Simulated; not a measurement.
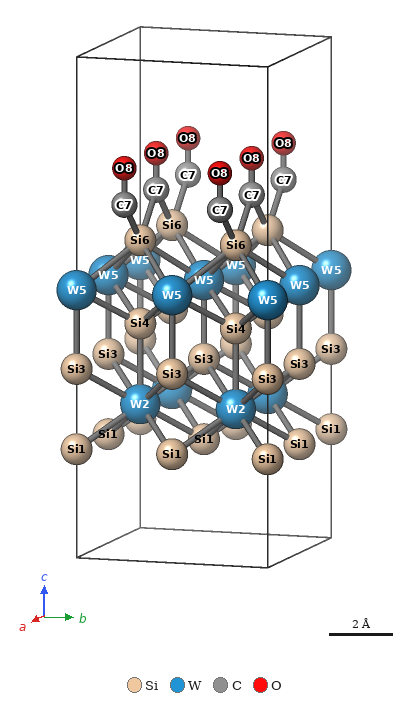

Figure 1. The structure (ball-and-stick view of the 2 × 2 repeat of the cell, with the vacuum cut short, seen slightly off an axis; atoms are numbered from 1 in the order of the input).

Run report: W$_{2}$Si$_{4}$CO, single-point calculation

- system: W$_{2}$Si$_{4}$CO (slab, 8 atoms in the cell)
- method: DFT, PBEsol, plane waves, PAW, no spin polarisation

The structure derives from an entry of the Crystallography Open Database. Figures and captions count atoms from 1; the log counts them from 0 in places.

## Log
```
Engine: dft, x86_64-unknown-linux-gnu
Pseudopotentials: kind: paw
Pseudopotential: Si, paw, valence charge 4, recommended cutoff 420 eV (normal), Si.paw
Pseudopotential: W, paw, valence charge 14, recommended cutoff 420 eV (normal), W.paw
Pseudopotential: C, paw, valence charge 4, recommended cutoff 420 eV (normal), C.paw
Pseudopotential: O, paw, valence charge 6, recommended cutoff 420 eV (normal), O.paw
Functional definition: PBEsol
  exchange = pbesol_x
  correlation = pbesol_c
Crystal: 8 atoms, lattice volume = 273.270 Å³
Basis set: ecut = 420 eV, 5329 PW (Γ), exchange–correlation on 48×48×360 points (8 copies of the dense FFT grid, shifted against one another)
Bands: 35, of which v1, the nominal top of the filled ones, is band 27 counted from 1 (26 counted from 0)
Symmetry: 4 space group operations
Space group: Pmm2 (ITA 25), of the structure as read, at distance tolerance 6.5e-5 Å
k-points: 25 of 81
Non-local potential: Si, projectors of the file, l = 0: 2, l = 1: 2, l = 2: 2
Non-local potential: W, projectors of the file, l = 0: 3, l = 1: 2, l = 2: 2, l = 3: 1
Non-local potential: C, projectors of the file, l = 0: 2, l = 1: 2, l = 2: 1
Non-local potential: O, projectors of the file, l = 0: 2, l = 1: 2, l = 2: 1
PAW form: soft (Blöchl's): semilocal exchange-correlation on the pseudo side does not see the compensation charge
PAW frozen core: Si, regenerated for the run's functional, and the local potential with it (the file was generated under x = pbe(κ = 0.804, μ = 0.2195149727645171), c = pbe(β = 0.06672455060314922))
PAW frozen core: W, regenerated for the run's functional, and the local potential with it (the file was generated under x = pbe(κ = 0.804, μ = 0.2195149727645171), c = pbe(β = 0.06672455060314922))
PAW frozen core: C, regenerated for the run's functional, and the local potential with it (the file was generated under x = pbe(κ = 0.804, μ = 0.2195149727645171), c = pbe(β = 0.06672455060314922))
PAW frozen core: O, regenerated for the run's functional, and the local potential with it (the file was generated under x = pbe(κ = 0.804, μ = 0.2195149727645171), c = pbe(β = 0.06672455060314922))
PAW one-centre angular grid: Si, 110 points (default); XC on 64 Gauss nodes
PAW one-centre angular grid: W, 590 points (default); XC on 64 Gauss nodes
PAW one-centre angular grid: C, 110 points (default); XC on 64 Gauss nodes
PAW one-centre angular grid: O, 110 points (default); XC on 64 Gauss nodes
Initial density: superposition of atomic densities (chi_scale 0, normalization cell)
Initial wavefunctions: pseudopotential atomic-orbital guess
Functional: x = pbesol(κ = 0.804, μ = 0.12345679012345678), c = pbesol(β = 0.046)
SCF iter   1: F=—  HF=-23806.483741 eV  |F-HF|=—  |Δ(HF+E_count)|=         —  Δρ=4.12e-2  dr2=1.44e1  ethr=3.10e-3  p=-0.004 e·Å  D=-2.43e-3 V/Å  ΔV_dip=0.06 eV  dr2_dipole=1.55e0  V_vac-E_F(+/−)=7.40/7.34 eV  ⟨swp⟩=10.9  Hψ=5644  notcnv=0  defer=9
efield: sawtooth ramp at fractional position 0.9703 (placed from the atoms, in the widest stretch of the axis that holds none; the zero of the levels goes with the place), width 0.0400; the density the first Hamiltonian is built on has a dipole p = -0.004 e·Å; the dipole correction subtracts the counter field D = -2.43e-3 V/Å, which shifts the + side's vacuum level by +0.06 eV against the − side's; the planar-averaged density in the ramp window peaks in size at 1.9e-6 e/Å³
preconditioner: auto → LDOS  [metal: Δε(μ)=0.010 eV  Ē_g=7.710 eV  σ=0.050 eV  W_gap=0.13  n_scr=36 (ndim 8)  ℏωp=13.5 eV  f_vac=0.543  D(μ)=3.46/eV (n_scr^D=12)  β→1.0]
SCF iter   2: F=—  HF=-23804.787925 eV  |F-HF|=—  |Δ(HF+E_count)|=    1.70e0  S|Δr|=    0.00e0  Δρ=1.88e-2  dr2=3.43e0  ethr=3.10e-3  p=-0.093 e·Å  D=-6.16e-2 V/Å  ΔV_dip=1.64 eV  dr2_dipole=3.36e-2  V_vac-E_F(+/−)=5.59/3.95 eV  ⟨swp⟩=4.4  Hψ=2551  notcnv=0  defer=61
SCF iter   3: F=—  HF=-23804.376238 eV  |F-HF|=—  |Δ(HF+E_count)|=   4.12e-1  S|Δr|=    0.00e0  Δρ=5.17e-3  dr2=2.99e-1  ethr=3.10e-3  p=-0.103 e·Å  D=-6.84e-2 V/Å  ΔV_dip=1.82 eV  dr2_dipole=3.63e-2  V_vac-E_F(+/−)=6.78/4.96 eV  ⟨swp⟩=3.5  Hψ=1757  notcnv=0  defer=64
SCF iter   4: F=—  HF=-23804.358883 eV  |F-HF|=—  |Δ(HF+E_count)|=   1.74e-2  S|Δr|=    0.00e0  Δρ=2.06e-3  dr2=3.23e-2  ethr=5.53e-4  p=-0.110 e·Å  D=-7.28e-2 V/Å  ΔV_dip=1.94 eV  dr2_dipole=4.13e-3  V_vac-E_F(+/−)=6.66/4.72 eV  ⟨swp⟩=2.2  Hψ=1422  notcnv=0  defer=64
SCF iter   5: F=—  HF=-23804.356557 eV  |F-HF|=—  |Δ(HF+E_count)|=   2.33e-3  S|Δr|=    0.00e0  Δρ=9.10e-4  dr2=1.28e-2  ethr=5.98e-5  p=-0.110 e·Å  D=-7.29e-2 V/Å  ΔV_dip=1.94 eV  dr2_dipole=2.44e-3  V_vac-E_F(+/−)=6.64/4.70 eV  ⟨swp⟩=2.0  Hψ=1376  notcnv=0  defer=64
SCF iter   6: F=—  HF=-23804.356407 eV  |F-HF|=—  |Δ(HF+E_count)|=   1.50e-4  S|Δr|=    0.00e0  Δρ=3.19e-4  dr2=1.48e-3  ethr=2.38e-5  p=-0.113 e·Å  D=-7.46e-2 V/Å  ΔV_dip=1.99 eV  dr2_dipole=1.25e-5  V_vac-E_F(+/−)=6.63/4.65 eV  ⟨swp⟩=2.3  Hψ=1150  notcnv=0  defer=64
SCF iter   7: F=—  HF=-23804.356335 eV  |F-HF|=—  |Δ(HF+E_count)|=   7.22e-5  S|Δr|=    0.00e0  Δρ=1.15e-4  dr2=7.83e-5  ethr=2.74e-6  p=-0.113 e·Å  D=-7.50e-2 V/Å  ΔV_dip=2.00 eV  dr2_dipole=4.83e-7  V_vac-E_F(+/−)=6.64/4.64 eV  ⟨swp⟩=2.1  Hψ=1117  notcnv=0  defer=64
SCF iter   8: F=—  HF=-23804.356334 eV  |F-HF|=—  |Δ(HF+E_count)|=   9.90e-7  S|Δr|=    0.00e0  Δρ=3.74e-5  dr2=1.33e-5  ethr=1.45e-7  p=-0.114 e·Å  D=-7.52e-2 V/Å  ΔV_dip=2.00 eV  dr2_dipole=3.59e-7  V_vac-E_F(+/−)=6.64/4.64 eV  ⟨swp⟩=2.1  Hψ=1285  notcnv=0  defer=64
SCF iter   9: F=—  HF=-23804.356335 eV  |F-HF|=—  |Δ(HF+E_count)|=   1.79e-6  S|Δr|=    0.00e0  Δρ=1.07e-5  dr2=6.35e-7  ethr=2.46e-8  p=-0.113 e·Å  D=-7.52e-2 V/Å  ΔV_dip=2.00 eV  dr2_dipole=1.91e-11  V_vac-E_F(+/−)=6.64/4.64 eV  ⟨swp⟩=2.3  Hψ=1258  notcnv=0  defer=64
SCF iter  10: F=—  HF=-23804.356336 eV  |F-HF|=—  |Δ(HF+E_count)|=   5.33e-7  S|Δr|=    0.00e0  Δρ=3.67e-6  dr2=1.19e-7  ethr=1.85e-10  p=-0.113 e·Å  D=-7.51e-2 V/Å  ΔV_dip=2.00 eV  dr2_dipole=2.14e-8  V_vac-E_F(+/−)=6.64/4.64 eV  ⟨swp⟩=18.8  Hψ=5843  notcnv=0
SCF iter  11: F=-23804.356336 eV  HF=-23804.356336 eV  |F-HF|=1.67e-8  |Δ(HF+E_count)|=   6.08e-8  S|Δr|=    0.00e0  Δρ=1.60e-6  dr2=1.21e-8  ethr=1.85e-10  p=-0.113 e·Å  D=-7.51e-2 V/Å  ΔV_dip=2.00 eV  dr2_dipole=1.18e-10  V_vac-E_F(+/−)=6.64/4.64 eV  ⟨swp⟩=5.7  Hψ=3134  notcnv=0
SCF 1 converged in 11 iterations: F = -23804.356336 eV  dr2 = 1.21e-8
  greatest PAW one-centre occupation: 1.000 electrons in one spin orbital (limit 2), on the W atom at site 4 (counted from 0), in its partial waves of l = 0
```

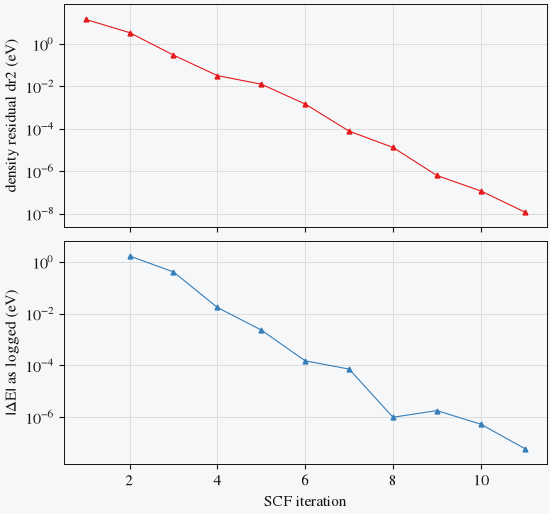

Figure 2. Convergence of the self-consistent field: density residual dr2 and size of the energy change against the SCF iteration. The residual falls at every step.

```
SCF converged after 11 iterations
Stability not checked: this state was not tested for a lower state beside it, because cold or Methfessel-Paxton smearing, or corrected tetrahedra, fill the levels in a way that the test cannot read (fill_not_monotonic; see scf.lower_state_search)
Free energy (F): -23804.356336 eV
Harris-Foulkes:  -23804.356336 eV  (|F-HF|=1.67e-8)
Internal energy: -23804.357545 eV  (E = F + TS)
E sigma→0 (E₀):  -23804.356739 eV
Entropy (-TS):   0.001209 eV (0.151 meV/atom)
Fermi energy:    1.655522 eV
Step filling:    the computed levels leave a gap of 0.0412 eV = 0.8 smearing widths at the electron count; against every level under it full and every level over it empty, smearing changes F+E_penalty+E_count by +0.756 meV and its σ→0 estimate by +0.353 meV
Dipole field:    D = -0.075108 V/Å  (p = -0.113427 e·Å, saw-weighted, corrected)
Work function:   Φ+ = 6.6410 eV   Φ− = 4.6398 eV
Levels:          The Fermi level and band energies are counted from a zero that moves with the ramp; work functions are not
--- Per-component energies (eV) ---
  E_band       = -879.557640
  E_kinetic    = 1331.366717
  E_local      = -47578.654309  (includes V_loc(G=0)·N_el)
  E_nonlocal   = 185.932469
  E_hartree    = 23154.417484
  E_xc         = -871.053465
  E_vxc        = -818.941554  (∫ρ·V_xc dr)
  E_paw        = -19115.153885  (= ΣΔE_a)
  E_vpaw       = -306.755534  (= ΣTr[D̂ρ^β])
  E_aug_tail   = 0.002323  (compensation charges beyond the density's cutoff)
  E_efield     = 0.004260  (sawtooth field / dipole correction)
  E_vefield    = -1.336451  (∫n·V_field dr)
  E_ewald      = 19088.154645
  E_core_change = 0.626215  (= ΣΔE_core)
  E_smearing   = 0.001209  (= −TS)
  E_closure    = -0.000000  (closes the sum)
  Σ components = -23804.356336   (vs F -23804.356336, Δ=0.00e0)
--- Forces (eV/Å), atoms counted from 1 ---
  atom   1  Si     0.00000000     0.00000000     0.29651118
  atom   2  W      0.00000000     0.00000000    -0.07123154
  atom   3  Si     0.00000000     0.00000000    -0.21770719
  atom   4  Si     0.00000000     0.00000000    -0.00545751
  atom   5  W      0.00000000     0.00000000     0.01399765
  atom   6  Si     0.00000000     0.00000000    -0.01157159
  atom   7  C      0.00000000     0.00000000    -0.00745508
  atom   8  O      0.00000000     0.00000000     0.00294455
  max |Σ_I F_I| component: 3.05e-5 eV/Å
--- Band table (eV; the first three rows and the last of 25) ---
  k-point 0: bands = ["-71.9204", "-71.7740", "-36.2225", "-36.1747", "-36.1630", "-36.1115", "-36.0079", "-35.9774", "-21.1382", "-11.5378", "-10.1330", "-8.7583", "-6.7354", "-5.2835", "-3.9183", "-3.7996", "-3.6413", "-1.7567", "-1.3935", "-0.6065", "-0.4352", "-0.4283", "0.0774", "1.0754", "1.1435", "2.2980", "2.6292", "2.6380", "2.6836", "2.9263", "3.7589", "4.1471", "4.7808", "5.4737", "5.6394"]
  k-point 1: bands = ["-71.9194", "-71.7731", "-36.2195", "-36.1897", "-36.1722", "-36.1085", "-36.0054", "-36.0037", "-21.1254", "-11.3444", "-9.9899", "-8.6060", "-6.6242", "-5.2536", "-3.8794", "-3.7824", "-3.7496", "-2.1064", "-1.4610", "-0.9045", "-0.4749", "-0.3416", "-0.0163", "0.7918", "1.1298", "1.6174", "1.9338", "2.4798", "2.8032", "3.1512", "3.7920", "4.4120", "4.9289", "5.2965", "6.0998"]
  k-point 2: bands = ["-71.9171", "-71.7708", "-36.2569", "-36.2118", "-36.1659", "-36.1011", "-36.0696", "-35.9993", "-21.0927", "-10.7811", "-9.6194", "-8.1417", "-6.3345", "-5.2094", "-4.2629", "-3.8589", "-3.7381", "-3.0402", "-1.8153", "-1.2095", "-0.5122", "-0.2622", "-0.1679", "0.1529", "0.6629", "0.9399", "1.5192", "2.3166", "2.8742", "3.2858", "3.5967", "4.3989", "5.2575", "5.5780", "5.8012"]
  k-point 24: bands = ["-71.9051", "-71.7590", "-36.3622", "-36.3503", "-36.1929", "-36.1750", "-36.1620", "-36.0648", "-20.9223", "-7.5143", "-7.4138", "-7.0355", "-5.7171", "-5.0258", "-4.7719", "-4.6585", "-4.5015", "-3.5401", "-2.7545", "-2.1795", "-2.0822", "-1.8438", "-0.8760", "-0.4708", "-0.3102", "0.0763", "0.8197", "1.6844", "2.3336", "4.0897", "4.4060", "4.6619", "4.9230", "5.1811", "5.6073"]
```

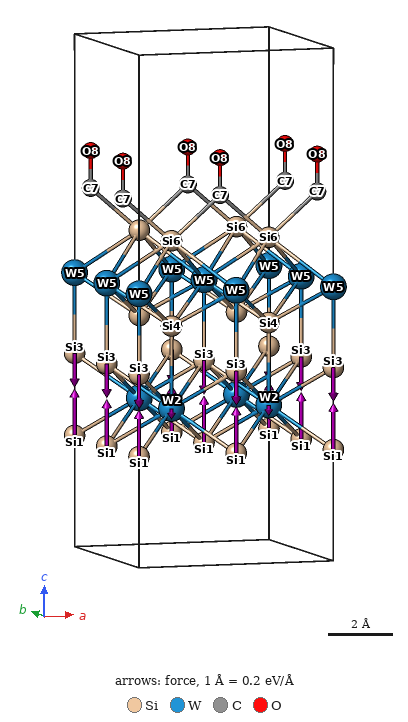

Figure 3. Forces on the atoms as pink arrows (ball-and-stick view of the 2 × 2 repeat of the cell, with the vacuum cut short, seen slightly off an axis; atoms are numbered from 1 in the order of the input); the smallest are left out. The largest act on Si1 (0.30 eV/Å); Si3 (0.22 eV/Å). The geometry is not a stationary point of this energy.

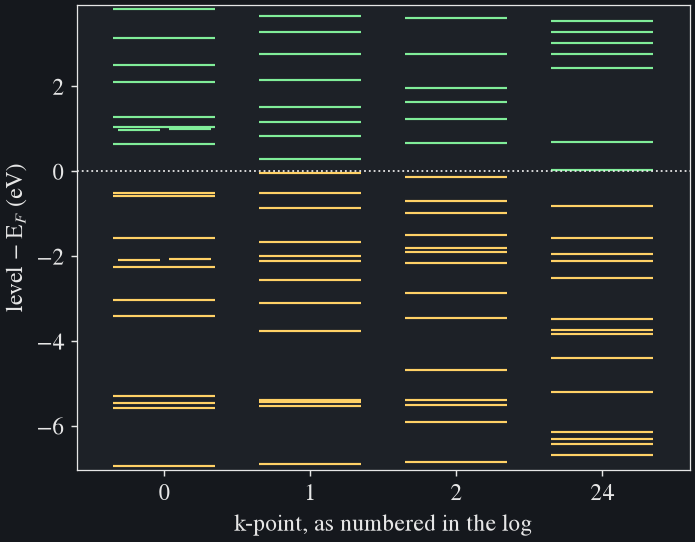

Figure 4. Kohn–Sham levels near the Fermi level (dotted) at the few k-points that the log prints; levels within 0.02 eV of each other stand side by side. The system is metallic on the full mesh.

This output came from the following input.

## Input
```yaml
crystal:
  lattice:
    - [3.2024995627, 0.0, 0.0]
    - [0.0, 3.2024995627, 0.0]
    - [0.0, 0.0, 26.6448902235]
  atoms:
    - { symbol: Si, position: [0.0, 0.0, 0.3190105093] }
    - { symbol: W, position: [0.5, 0.5, 0.3675568523] }
    - { symbol: Si, position: [0.0, 0.0, 0.4161031953] }
    - { symbol: Si, position: [0.5, 0.5, 0.4649200319] }
    - { symbol: W, position: [0.0, 0.0, 0.5112771874] }
    - { symbol: Si, position: [0.5, 0.5, 0.5655773519] }
    - { symbol: C, position: [0.0, 0.5, 0.6175752011] }
    - { symbol: O, position: [0.0, 0.5, 0.6616764249] }
basis:
  ecutwfc: 420
kpoints:
  mp_grid: { grid: [9, 9, 1] }
hamiltonian:
  xc: pbesol
scf:
  occupations: { method: cold, width: 0.05 }
  initial_density: { chi_scale: 0.0 }
output:
  forces: true
  eigenvalues: true
efield:
  axis: 3
  dipole_correction: true
  ramp_width: 0.04
```

Launch command:
```bash
dft run input.yaml --threads 1 --pin off --max-ram 2560MiB --backend cpu --events-out ev --progress --plain --runs-dir out
```

## Summary

| quantity | value |
| --- | --- |
| outcome | converged |
| electrons treated | 54 |
| free energy | −23804.3563 eV |
| Fermi energy | 1.656 eV |
| gap on the k-point mesh | none (metallic) |
| largest force (length of the vector) | 0.297 eV/Å |
| hardware | 1 thread of AMD EPYC (Zen 3), 32 GiB of memory available, shared host |
| wall time | 38 s |
| peak memory | 0.56 GiB |

## Remarks

Settings chosen away from the usual ones: scf.occupations.method set to cold (from gaussian); scf.occupations.width set to 0.05 (from 0.1); scf.initial_density.chi_scale set to 0.0. Spin–orbit coupling is left out, which matters for W.
